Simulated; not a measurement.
Run report: Zn2SeS, single-point calculation

Zn2SeS (P-4m2, 4 atoms in the cell), computed with DFT, PBE, plane waves, PAW, no spin polarisation.

The structure derives from a Materials Project entry. Figures and captions count atoms from 1; the log counts them from 0 in places.

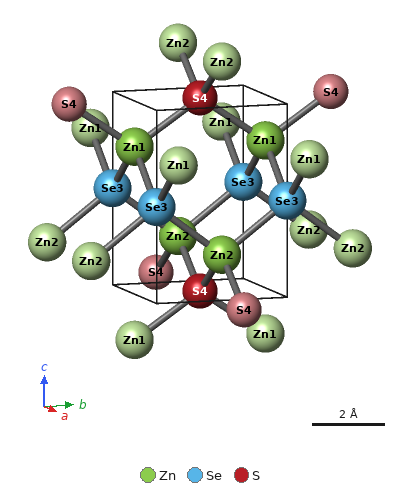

*The input geometry (ball-and-stick view of the cell of the calculation, seen slightly off an axis; neighbours outside the cell are drawn fainter; atoms are numbered from 1 in the order of the input).*

Input:
```yaml
crystal:
  lattice:
    - [3.869805481, 0.0, 0.0]
    - [0.0, 3.869805481, 0.0]
    - [0.0, 0.0, 5.4721653655]
  atoms:
    - { symbol: Zn, position: [0.5, 0.0, 0.763458867] }
    - { symbol: Zn, position: [0.0, 0.5, 0.236541133] }
    - { symbol: Se, position: [0.0, 0.0, 0.5] }
    - { symbol: S, position: [0.5, 0.5, 0.0] }
  symmetry: { detect: false }
basis:
  ecutwfc: 420
kpoints:
  mp_grid: { grid: [8, 8, 6] }
hamiltonian:
  xc: pbe
scf:
  occupations: { method: gaussian, width: 0.02 }
  n_extra_bands: 8
output:
  forces: true
  eigenvalues: true
  stress: true
```

Hardware: 1 thread of Arm Neoverse V1, 24 GiB of memory available, shared host.

Command:
```bash
dft run input.yaml --threads 1 --pin off --max-ram 2560MiB --backend cpu --events-out ev --progress --plain --runs-dir out
```

What the program printed:
```
scf.n_extra_bands = 8 over 23 filled bands (N_el = 46.0): the run solves 31 bands
Engine: dft, aarch64-unknown-linux-gnu
Pseudopotentials: kind: paw
Pseudopotential: Zn, paw, valence charge 12, recommended cutoff 420 eV (normal), Zn.paw
Pseudopotential: Se, paw, valence charge 16, recommended cutoff 420 eV (normal), Se.paw
Pseudopotential: S, paw, valence charge 6, recommended cutoff 420 eV (normal), S.paw
Functional definition: PBE
  parameter kappa = 0.804
  parameter beta = 0.06672455060314922
  exchange = pbe_x(kappa = kappa, mu = beta*pi^2/3)
  correlation = pbe_c(beta = beta)
Crystal: 4 atoms, lattice volume = 81.948 Å³
Basis set: ecut = 420 eV, 1611 PW (Γ), exchange–correlation on 54×54×80 points (8 copies of the dense FFT grid, shifted against one another)
Bands: 31, of which v1, the nominal top of the filled ones, is band 23 counted from 1 (22 counted from 0)
Symmetry: 1 space group operations
k-points: 196 of 384 (time reversal used)
Non-local potential: Zn, projectors of the file, l = 0: 2, l = 1: 2, l = 2: 3, l = 3: 1
Non-local potential: Se, projectors of the file, l = 0: 2, l = 1: 2, l = 2: 3, l = 3: 1
Non-local potential: S, projectors of the file, l = 0: 2, l = 1: 2, l = 2: 2
PAW form: soft (Blöchl's): semilocal exchange-correlation on the pseudo side does not see the compensation charge
PAW one-centre angular grid: Zn, 590 points (default); XC on 64 Gauss nodes
PAW one-centre angular grid: Se, 590 points (default); XC on 64 Gauss nodes
PAW one-centre angular grid: S, 110 points (default); XC on 64 Gauss nodes
Initial density: superposition of atomic densities (neutral atoms: chi_scale 0, normalization atom), corrected by the library's trained network
Initial wavefunctions: pseudopotential atomic-orbital guess
Functional: x = pbe(κ = 0.804, μ = 0.2195149727645171), c = pbe(β = 0.06672455060314922)
SCF iter   1: F=—  HF=-13012.160489 eV  |F-HF|=—  |Δ(HF+E_count)|=         —  Δρ=6.55e-4  dr2=4.18e-4  ethr=1.77e-3  ⟨swp⟩=6.2  Hψ=29376  notcnv=0  defer=6
preconditioner: auto → Resta (q_TF=auto, 2.478 Å⁻¹)  ε∞=5.1  [insulator: Δε(μ)=1.721 eV  Ē_g=12.221 eV  σ=0.020 eV  W_gap=1.00  n_scr=20 (ndim 8)  ℏωp=24.6 eV  f_vac=0.060  D(μ)=0.00/eV (n_scr^D=0)  ε∞_Penn≈5.1]
SCF iter   2: F=—  HF=-13012.160387 eV  |F-HF|=—  |Δ(HF+E_count)|=   1.02e-4  Δρ=5.37e-4  dr2=2.82e-4  ethr=9.10e-7  ⟨swp⟩=2.0  Hψ=12220  notcnv=0  defer=337
SCF iter   3: F=—  HF=-13012.160387 eV  |F-HF|=—  |Δ(HF+E_count)|=   3.21e-7  Δρ=1.50e-4  dr2=2.11e-5  ethr=6.14e-7  ⟨swp⟩=2.0  Hψ=10036  notcnv=0  defer=337
SCF iter   4: F=—  HF=-13012.160324 eV  |F-HF|=—  |Δ(HF+E_count)|=   6.30e-5  Δρ=8.56e-5  dr2=7.49e-6  ethr=4.58e-8  ⟨swp⟩=2.0  Hψ=10036  notcnv=0  defer=337
SCF iter   5: F=—  HF=-13012.160325 eV  |F-HF|=—  |Δ(HF+E_count)|=   5.57e-7  Δρ=5.93e-5  dr2=2.46e-6  ethr=1.63e-8  ⟨swp⟩=2.0  Hψ=10036  notcnv=0  defer=337
SCF iter   6: F=—  HF=-13012.160324 eV  |F-HF|=—  |Δ(HF+E_count)|=   4.12e-7  Δρ=1.51e-5  dr2=4.06e-7  ethr=5.34e-9  ⟨swp⟩=2.0  Hψ=10036  notcnv=0  defer=337
SCF iter   7: F=-13012.160324 eV  HF=-13012.160324 eV  |F-HF|=2.87e-8  |Δ(HF+E_count)|=   3.15e-7  Δρ=7.21e-6  dr2=7.18e-8  ethr=2.17e-10  ⟨swp⟩=7.2  Hψ=30959  notcnv=0
SCF 1 converged in 7 iterations: F = -13012.160324 eV  dr2 = 7.18e-8
  greatest PAW one-centre occupation: 1.000 electrons in one spin orbital (limit 2), on the Se atom at site 2 (counted from 0), in its partial waves of l = 2
```

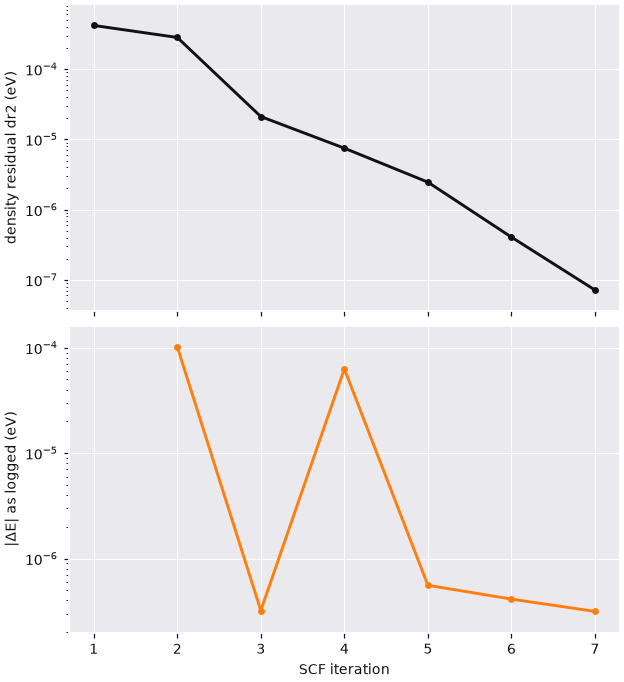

*Convergence of the self-consistent field: density residual dr2 and size of the energy change against the SCF iteration.*

The residual falls at every step.

```
SCF converged after 7 iterations
Free energy (F): -13012.160324 eV
Harris-Foulkes:  -13012.160324 eV  (|F-HF|=2.87e-8)
Internal energy: -13012.160324 eV  (E = F + TS)
E sigma→0 (E₀):  -13012.160324 eV
Fermi energy:    7.719212 eV
--- Per-component energies (eV) ---
  E_band       = -360.335091
  E_kinetic    = 490.250954
  E_local      = -6518.796307  (includes V_loc(G=0)·N_el)
  E_nonlocal   = 660.359721
  E_hartree    = 2938.871031
  E_xc         = -476.959683
  E_vxc        = -291.258418  (∫ρ·V_xc dr)
  E_paw        = -6166.885140  (= ΣΔE_a)
  E_vpaw       = -578.629971  (= ΣTr[D̂ρ^β])
  E_aug_tail   = -0.001287  (compensation charges beyond the density's cutoff)
  E_ewald      = -3938.999613
  E_smearing   = -0.000000  (= −TS)
  E_closure    = 0.000000  (closes the sum)
  Σ components = -13012.160324   (vs F -13012.160324, Δ=0.00e0)
--- Forces (eV/Å), atoms counted from 1 ---
  atom   1  Zn     0.00000038    -0.00000008     0.00728167
  atom   2  Zn     0.00000006     0.00000006    -0.00728198
  atom   3  Se     0.00000007     0.00000002     0.00000024
  atom   4  S      0.00000003     0.00000010     0.00000004
  max |Σ_I F_I| component: 5.50e-7 eV/Å
--- Stress (GPa, compression-positive) ---
        4.502902      -0.000000       0.000001
       -0.000000       4.502904      -0.000000
        0.000001      -0.000000       4.502602
  P = ⅓ Tr σ = 4.5028 GPa (45.028 kbar)
--- Band table (eV; the first three rows and the last of 196) ---
  k-point 0: bands = ["-39.8966", "-39.8966", "-39.8952", "-39.8847", "-39.8794", "-6.6358", "-5.4038", "0.1710", "0.2159", "0.2159", "0.2575", "0.5487", "0.5487", "0.6895", "0.6898", "0.7598", "0.9073", "2.0001", "4.4227", "4.4227", "6.7858", "6.8556", "6.8556", "8.5826", "9.9580", "10.5260", "12.8802", "12.8802", "12.9125", "17.7631", "17.9021"]
  k-point 1: bands = ["-39.8966", "-39.8966", "-39.8952", "-39.8847", "-39.8794", "-6.5663", "-5.5027", "0.1660", "0.2312", "0.2312", "0.2473", "0.5219", "0.5219", "0.6805", "0.6938", "0.7558", "0.8021", "2.3403", "4.5416", "4.5416", "6.1220", "6.6531", "6.6531", "9.2851", "10.1086", "10.6581", "12.5430", "13.1936", "13.1936", "17.2634", "17.3479"]
  k-point 2: bands = ["-39.8966", "-39.8966", "-39.8952", "-39.8847", "-39.8794", "-6.3690", "-5.7573", "0.1554", "0.2235", "0.2732", "0.2732", "0.4573", "0.4573", "0.6515", "0.7015", "0.7041", "0.7455", "3.0919", "4.8579", "4.8579", "5.0610", "6.1858", "6.1858", "10.2215", "10.6716", "10.9546", "11.8236", "14.0131", "14.0131", "15.8939", "16.1253"]
  k-point 195: bands = ["-39.8967", "-39.8967", "-39.8949", "-39.8840", "-39.8796", "-5.4515", "-5.3379", "0.3326", "0.3326", "0.4611", "0.5195", "0.6425", "0.6425", "0.6545", "0.6545", "1.0639", "1.0715", "1.9867", "1.9868", "3.8149", "3.9355", "3.9355", "4.0277", "12.3325", "12.4251", "12.7026", "12.7026", "14.2790", "14.3159", "14.7713", "14.7713"]
```

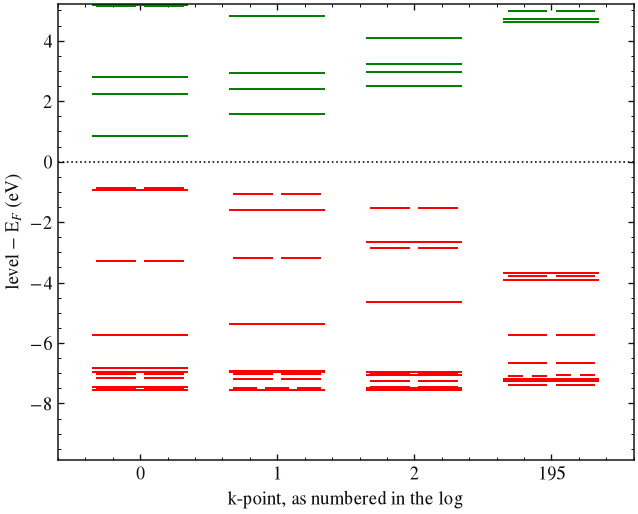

*Kohn–Sham levels near the Fermi level (dotted) at the few k-points that the log prints; levels within 0.02 eV of each other stand side by side.*

Among these points the highest filled and lowest empty levels are 1.73 eV apart, which is the gap on the mesh.

Results in brief:

```tsv
quantity	value
outcome	converged
space group (tolerance 0.01 Å)	P-4m2 (115)
electrons treated	46
free energy	−13012.1603 eV
Fermi energy	7.719 eV
gap on the k-point mesh	1.73 eV
pressure	4.50 GPa
largest force (length of the vector)	0.007 eV/Å
wall time	51 s
peak memory	0.61 GiB
```

Remarks:

Settings chosen away from the usual ones: crystal.symmetry set to {"detect": false}; scf.n_extra_bands set to 8.
